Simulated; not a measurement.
## Cost against accuracy in the optics of InS (model structure)

Aim: to see which settings the spectrum of InS (model structure) depends on, and what each costs. The structure is a model built here, which may or may not match a known phase.

Main program and level: unnamed code; DFT, PBE, plane-wave PAW, default files, scalar-relativistic, independent-particle optical response without local fields.

**1. The structure**

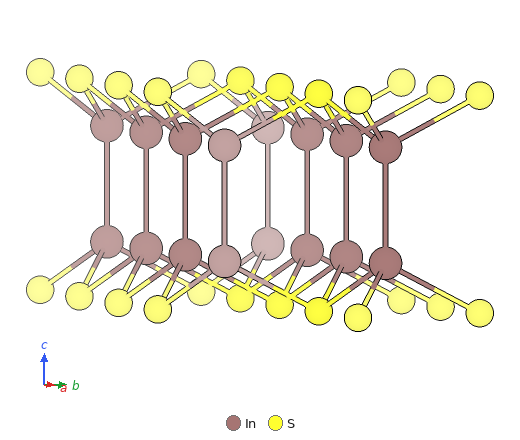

The starting structure, seen from the side, with the c axis up (indium brown, sulfur yellow). 2×1×1 cells are drawn. Some periodic images of atoms are drawn too.

The cell holds 4 atoms: 2 In and 2 S. Cell: a = 3.869 Å, b = 6.702 Å, c = 33.837 Å, α = 90.0°, β = 90.0°, γ = 30.0°. All Ga replaced by In in a single layer of GaS. Vacuum lies along c. The height across the vacuum is the one that the program set for its solve, not the one typed.

**2. Relaxation**

Spectra hang on bond lengths, so the cell is first brought to its minimum.

This step: DFT, PBE, plane-wave PAW, default files, scalar-relativistic, relaxation.

The input, input.yaml:

```yaml
crystal:
  lattice:
    - [3.86927313, 0.0, 0.0]
    - [5.80390969, 3.35088882, 0.0]
    - [0.0, 0.0, 20.65]
  atoms:
    - { symbol: In, position: [0.0, 0.0, 0.56480998] }
    - { symbol: In, position: [0.0, 0.0, 0.43519002] }
    - { symbol: S, position: [0.0, 0.66666667, 0.6215187] }
    - { symbol: S, position: [0.0, 0.66666667, 0.3784813] }
  periodic: [true, true, false]
kpoints:
  mp_grid: { grid: [13, 13, 1] }
scf:
  occupations: { method: fermi_dirac, width: 0.05 }
hamiltonian:
  xc: pbe
  pseudopotentials: { kind: paw }
output:
  forces: true
  stress: true
relax:
  f_tol: 0.02
  max_steps: 50
  cell: {}
```

On the command line:

```bash
> dft run input.yaml --threads 4 --pin off --max-ram 8192MiB --backend cpu --events-out ev --progress --plain --runs-dir out
```

Numbers of over 12 decimals in the logs are rounded to 6 here.

The program printed:

```text
[...]
cell:  # Å, volume = 451.0671 Å³
    - [3.923345, 2.9270918767361428e-9, 0.0]
    - [5.885017, 3.397716, 0.0]
    - [0.0, 0.0, 33.83744462]
  atoms:
    - { symbol: In, position: [0.0, -3.70074342231036e-17, 0.346913] }
    - { symbol: In, position: [0.0, -3.70074342231036e-17, 0.263358] }
    - { symbol: S, position: [-4.440892098500626e-16, 0.666667, 0.381642] }
    - { symbol: S, position: [-4.440892098500626e-16, 0.666667, 0.228629] }
[key lines of the parts left out:]
SCF converged after 6 iterations
Free energy (F): -13001.944571 eV
Fermi energy:    -5.437617 eV
P = ½ c Tr σ = -0.0186 N/m
```

It took 23 s on 4 threads of Intel Xeon 6975P-C (Granite Rapids), shared host; peak memory 0.84 GiB; 78 s of CPU time.

With the open boundary the program solves in a cell lengthened to 33.8 Å along the normal; volumes below are of that cell.

Relaxation path:

```
step  energy less that of the first step (eV)  largest force component (eV/Å)  volume (Å³)
   1                                   0.0000                          0.6285       438.72
   2                                  -0.0135                          0.5579       445.69
   3                                  -0.0764                          0.2137       447.87
   4                                  -0.0820                          0.0322       451.61
   5                                  -0.0821                          0.0372       451.50
   6                                  -0.0823                          0.0022       451.07
  7*                                  -0.0829                          0.0021       451.07
```

Relaxation steps marked * repeat the geometry before them on a plane-wave basis chosen anew for their cell, so energy and pressure can jump there.

The run keeps the 12 symmetry operations that it works with, so distortions that break them were not tested.

```
cell as run  before  after  change
      a (Å)   3.869  3.923  +1.4 %
      b (Å)   6.702  6.795  +1.4 %
```

The atoms that moved most (Å, along periodic axes as changes of fractional coordinates times the final cell, across vacuum about the mean position):

```
atom     dx     dy      dz  length
  S4  0.000  0.000  -0.079   0.079
  S3  0.000  0.000   0.079   0.079
 In1  0.000  0.000   0.075   0.075
 In2  0.000  0.000  -0.075   0.075
```

Final coordinates:

```xyz
4
Lattice="3.9233 0.0000 0.0000 5.8850 3.3977 0.0000 0.0000 0.0000 33.8374" Properties=species:S:1:pos:R:3
In    0.0000    0.0000   11.7386
In    0.0000    0.0000    8.9114
S     3.9233    2.2651   12.9138
S     3.9233    2.2651    7.7362
```

The relaxation ends with a largest force component of 0.0021 eV/Å.

**3. Spectrum**

The spectrum is a sum over vertical transitions between filled and empty bands at the fixed density, so many empty bands are needed.

This step: DFT, PBE, plane-wave PAW, default files, scalar-relativistic, independent-particle optical response without local fields.

The input, input.yaml:

```yaml
crystal:
  lattice:
    - [3.9233446227, 2.9e-09, 0.0]
    - [5.8850169315, 3.3977161154, 0.0]
    - [0.0, 0.0, 20.18]
  atoms:
    - { symbol: In, position: [0.0, 0.0, 0.5700517149] }
    - { symbol: In, position: [0.0, 0.0, 0.4299482851] }
    - { symbol: S, position: [0.0, 0.6666666667, 0.6282851258] }
    - { symbol: S, position: [0.0, 0.6666666667, 0.3717148742] }
kpoints:
  mp_grid: { grid: [13, 13, 1] }
scf:
  occupations: { method: fixed }
hamiltonian:
  xc: pbe
  pseudopotentials: { kind: paw }
output:
  optics:
    e_range: [0, 12]
    de: 0.05
    sigma: 0.15
    nscf_kmesh: { grid: [24, 24, 1] }
    bands: { spectra_wanted_up_to: 12 }
```

The program printed:

```text
[...]
Crystal: 4 atoms, lattice volume = 269.008 Å³
Basis set: ecut = 420 eV, 5311 PW (Γ)
Bands: 23, of which v1, the nominal top of the filled ones, is band 19 counted from 1 (18 counted from 0)
[...]
k-points: 21 of 169 (time reversal used)
[...]
SCF 1 converged in 9 iterations: F = -13001.944687 eV  dr2 = 1.35e-12
[...]
SCF converged after 9 iterations
Free energy (F): -13001.944687 eV
[...]
Fermi energy:    -1.588435 eV
[...]
(head of the table of spectra)
# eps_inf(xx yy zz) = 3.615437 3.615437 3.776204
# eps_inf_bands = all
# eps_inf_summed_bands(xx yy zz) = 3.561627 3.561627 3.721501
# eps_inf_completed(xx yy zz) = 3.615437 3.615437 3.776204
# k_sum = mesh_cells
# eps2_relative_error = 0.0056
# eps_inf_relative_error = 0.0037
# f_sum_n_eff(xx yy zz) = 19.638515 19.638515 19.512201 of n_electrons = 38.000000
# f_sum_n_eff_momentum_only(xx yy zz) = 19.452786 19.452786 19.372511
# n_bands = 59
# n_bands_set_by = photon_energy
# valid_up_to_ev = 17.131815
# evaluated_top_ev = 33.800000
# all_electron_strengths = true
# band_completion = completed
# lanczos_steps = 9
# wanted_up_to_ev = 12.000000
# change_inside_cells = 0.0001 (estimated)
```

Run time: 50 s. Hardware: 4 threads; peak memory 1.6 GiB; 2.9 min of CPU time.

This step gave:

```
static polarisability along x                         : 4.200 Å
onset (0.5 % absorbance, or the direct gap if higher) : 2.327 eV
strongest absorbance peak                             : 4.755 eV
peak absorbance                                       : 24.89 %
least direct gap on the mesh                          : 1.731 eV
bands summed                                          : 59
spectra valid up to                                   : 17.13 eV
program's estimate of the k-sum error in Im epsilon   : 0.56 %
electrons in the f-sum                                : 19.64
```

The absorbance of the free sheet, E ∥ x or y has structure finer than the step of the table below, so its rows give means over 1 eV, whole bins alone (the curve runs from 0 to 12 eV). Peaks (eV: height): 3.5: 12.9, 4.8: 24.9, 6.8: 21.9, 9.5: 9.61.

The absorbance of the free sheet, E ∥ x or y by photon energy; means over each step:

```
photon energy (eV)  absorbance of the free sheet, E ∥ x or y (%)
                 1                                             0
                 2                                         0.246
                 3                                          5.76
                 4                                          13.7
                 5                                          19.1
                 6                                          14.0
                 7                                          15.9
                 8                                         10.00
                 9                                          6.66
                10                                          7.61
                11                                          4.65
```

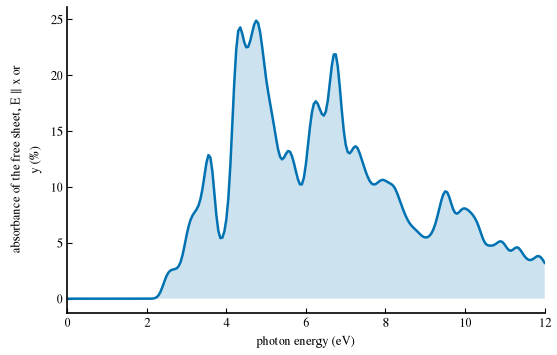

Absorbance of the free sheet, E ∥ x or y against photon energy.

**4. Scissors of 0.5 eV**

The gap is opened by hand; the transitions move up and the static response falls.

Changes to input.yaml since step 3:

```diff
@@ -22,2 +22,3 @@
     sigma: 0.15
+    scissors: 0.5
     nscf_kmesh: { grid: [24, 24, 1] }
```

The program printed:

```text
[...]
Crystal: 4 atoms, lattice volume = 269.008 Å³
Basis set: ecut = 420 eV, 5311 PW (Γ)
Bands: 23, of which v1, the nominal top of the filled ones, is band 19 counted from 1 (18 counted from 0)
[...]
k-points: 21 of 169 (time reversal used)
[...]
SCF 1 converged in 9 iterations: F = -13001.944687 eV  dr2 = 1.35e-12
[...]
SCF converged after 9 iterations
Free energy (F): -13001.944687 eV
[...]
Fermi energy:    -1.588435 eV
[...]
(head of the table of spectra)
# eps_inf(xx yy zz) = 3.371333 3.371333 3.472094
# eps_inf_bands = all
# eps_inf_summed_bands(xx yy zz) = 3.316806 3.316806 3.416604
# eps_inf_completed(xx yy zz) = 3.371333 3.371333 3.472094
# k_sum = mesh_cells
# eps2_relative_error = 0.0056
# eps_inf_relative_error = 0.0037
# f_sum_n_eff(xx yy zz) = 19.452450 19.452450 19.318161 of n_electrons = 38.000000
# f_sum_n_eff_momentum_only(xx yy zz) = 19.283507 19.283507 19.209783
# n_bands = 57
# n_bands_set_by = photon_energy
# valid_up_to_ev = 17.317910
# evaluated_top_ev = 34.200000
# all_electron_strengths = true
# band_completion = completed
# lanczos_steps = 9
# wanted_up_to_ev = 12.000000
# change_inside_cells = 0.0001 (estimated)
```

Wall time 44 s (4 threads); peak memory 1.7 GiB; 2.8 min of CPU time.

Read-outs, printed or worked out from the files:

```
static polarisability along x                         : 3.808 Å
onset (0.5 % absorbance, or the direct gap if higher) : 2.813 eV
strongest absorbance peak                             : 5.254 eV
peak absorbance                                       : 26.69 %
least direct gap on the mesh                          : 2.231 eV
bands summed                                          : 57
spectra valid up to                                   : 17.32 eV
electrons in the f-sum                                : 19.45
```

The absorbance of the free sheet has structure finer than the step of the table below, so its rows give means over 0.5 eV, whole bins alone (the curve runs from 0 to 12 eV). Peaks (eV: height): base run 3.55: 12.9, 4.75: 24.9, 6.75: 21.9, 9.50: 9.61; scissors of 0.5 eV 4.05: 14.4, 5.25: 26.7, 7.25: 23.1, 10.00: 10.1.

The runs together. Table of absorbance of the free sheet by photon energy; means over each step:

```
photon energy (eV)  base run (%)  scissors of 0.5 eV (%)
               1.5             0                       0
               2.0        0.0127                       0
               2.5          1.73                  0.0156
               3.0          5.45                    2.06
               3.5          10.4                    6.27
               4.0          10.1                    11.7
               4.5          23.5                    11.1
               5.0          19.9                    25.3
               5.5          12.8                    21.4
               6.0          13.2                    13.8
               6.5          18.4                    14.1
               7.0          15.6                    19.4
               7.5          11.6                    16.5
               8.0          10.4                    12.3
               8.5          7.68                    11.0
               9.0          5.81                    8.09
               9.5          8.54                    6.11
              10.0          7.79                    8.94
              10.5          5.45                    8.14
              11.0          4.73                    5.70
              11.5          3.94                    4.94
```

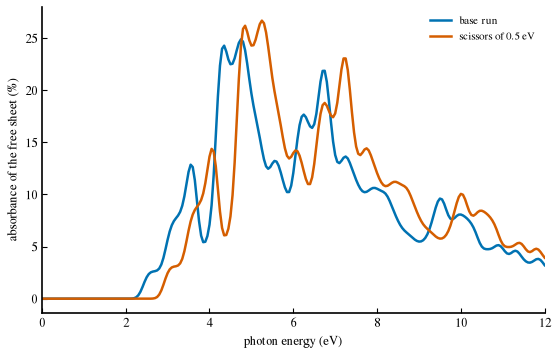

Absorbance of the free sheet, plotted against photon energy.

The static polarisability goes from 4.20 to 3.81 Å, the least direct gap goes from 1.73 to 2.23 eV, the onset goes from 2.33 to 2.81 eV and the strongest peak goes from 4.76 to 5.25 eV, at about the same cost.

**5. Settings drawn wide**

The geometry of step 3 again, with the occupations and the smearing width changed.

A run with unusual but legal settings.

Changes to input.yaml since step 4:

```diff
@@ -13,3 +13,3 @@
 scf:
-  occupations: { method: fixed }
+  occupations: { method: gaussian, width: 0.15 }
 hamiltonian:
@@ -22,3 +22,2 @@
     sigma: 0.15
-    scissors: 0.5
     nscf_kmesh: { grid: [24, 24, 1] }
```

The program printed:

```text
[...]
Crystal: 4 atoms, lattice volume = 269.008 Å³
Basis set: ecut = 420 eV, 5311 PW (Γ)
Bands: 23, of which v1, the nominal top of the filled ones, is band 19 counted from 1 (18 counted from 0)
[...]
k-points: 21 of 169 (time reversal used)
[...]
SCF 1 converged in 9 iterations: F = -13001.944687 eV  dr2 = 8.60e-12
[...]
SCF converged after 9 iterations
Free energy (F): -13001.944687 eV
[...]
Fermi energy:    -0.744320 eV
[...]
(head of the table of spectra)
# eps_inf(xx yy zz) = 3.615437 3.615437 3.776205
# eps_inf_bands = all
# eps_inf_summed_bands(xx yy zz) = 3.561628 3.561628 3.721502
# eps_inf_completed(xx yy zz) = 3.615437 3.615437 3.776205
# k_sum = mesh_cells
# eps2_relative_error = 0.0056
# eps_inf_relative_error = 0.0037
# f_sum_n_eff(xx yy zz) = 19.638515 19.638515 19.512200 of n_electrons = 38.000000
# f_sum_n_eff_momentum_only(xx yy zz) = 19.452786 19.452786 19.372510
# n_bands = 59
# n_bands_set_by = photon_energy
# valid_up_to_ev = 17.131814
# evaluated_top_ev = 33.800000
# all_electron_strengths = true
# band_completion = completed
# lanczos_steps = 9
# wanted_up_to_ev = 12.000000
# change_inside_cells = 0.0001 (estimated)
```

Wall time 46 s (4 threads); peak memory 1.6 GiB.

This step gave:

- static polarisability along x: 4.200 Å
- onset (0.5 % absorbance, or the direct gap if higher): 2.327 eV
- strongest absorbance peak: 4.755 eV
- peak absorbance: 24.89 %
- least direct gap on the mesh: 1.731 eV
- bands summed: 59
- spectra valid up to: 17.13 eV
- electrons in the f-sum: 19.64

The absorbance of the free sheet has structure finer than the step of the table below, so its rows give means over 1 eV, whole bins alone (the curve runs from 0 to 12 eV). Peaks (eV: height): base run 3.5: 12.9, 4.8: 24.9, 6.8: 21.9, 9.5: 9.61; settings drawn wide 3.5: 12.9, 4.8: 24.9, 6.8: 21.9, 9.5: 9.61.

The runs together. Table of absorbance of the free sheet by photon energy; means over each step:

```
photon energy (eV)  base run (%)  settings drawn wide (%)
                 1             0                        0
                 2         0.246                    0.246
                 3          5.76                     5.76
                 4          13.7                     13.7
                 5          19.1                     19.1
                 6          14.0                     14.0
                 7          15.9                     15.9
                 8         10.00                    10.00
                 9          6.66                     6.66
                10          7.61                     7.61
                11          4.65                     4.65
```

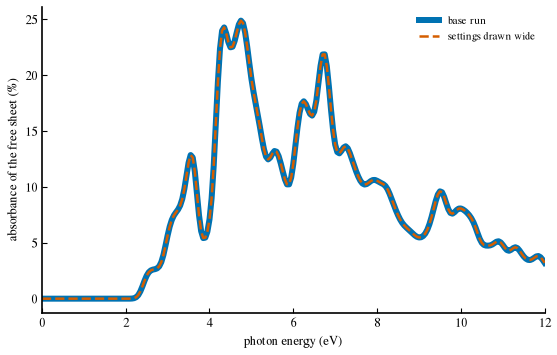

Absorbance of the free sheet, plotted against photon energy.

The static polarisability stays at 4.20 Å, the least direct gap stays at 1.73 eV, the onset stays at 2.33 eV and the strongest peak stays at 4.76 eV, at about the same cost.

**6. Cost and result**

Times are for 4 threads of Intel Xeon 6975P-C (Granite Rapids), shared host. The series side by side:

```
no.                  run  least direct gap on the mesh (eV)  static polarisability along x (Å)  onset (0.5 % absorbance, or the direct gap if higher) (eV)  strongest absorbance peak (eV)  time  memory (GiB)
  1             spectrum                              1.731                              4.200                                                       2.327                           4.755  50 s           1.6
  2   scissors of 0.5 eV                              2.231                              3.808                                                       2.813                           5.254  44 s           1.7
  3  settings drawn wide                              1.731                              4.200                                                       2.327                           4.755  46 s           1.6
```

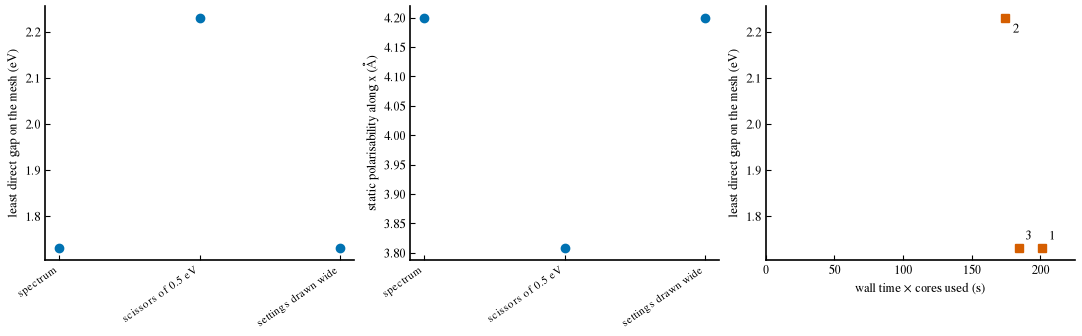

The series as plots; the last panel sets the first result against cost, with the runs numbered as in the table.

**7. Summary of results**

| Quantity | Value |
| --- | --- |
| static polarisability along x | 4.20 Å |
| onset (0.5 % absorbance, or the direct gap if higher) | 2.33 eV |
| strongest absorbance peak | 4.76 eV |
| peak absorbance | 24.9 % |

What this shows: The static polarisability moves most in “scissors of 0.5 eV” (-9 %). It changes by under 1 % in “settings drawn wide”. The absorbance passes 0.5 % only at 2.33 eV, 0.60 eV above the least direct gap: the lowest transitions are weak or forbidden for this polarisation, or few states take part. Across the runs of step 6 the least direct gap on the mesh runs from 1.73 eV (settings drawn wide) to 2.23 eV (scissors of 0.5 eV). Excitons and phonon-assisted transitions are missing, and so are local fields; PBE gaps are as a rule too small, which pulls the onset down and the polarisability up. In the base run ε includes the program's bounded estimate of what the bands above those summed add. Spin-orbit coupling is left out although heavy atoms are present. In the base run the cell is 20.2 Å high, and the in-plane polarisability is (ε − 1) times that height over 4π; a run in another cell uses its own height. Besides steps told in other documents, this task had 1 step that the program refused or didn't finish; those not told in a step above aren't shown.

[Logs are printed without paths, hosts, clocks, repeated set-up lines and the standing remarks that a program may print on its own settings, such as how far it seeks lower states.]

[Hosts, paths, dates, database ids (printed as entryN), source tags and the programs' standing remarks are cut or masked in the printed files.]
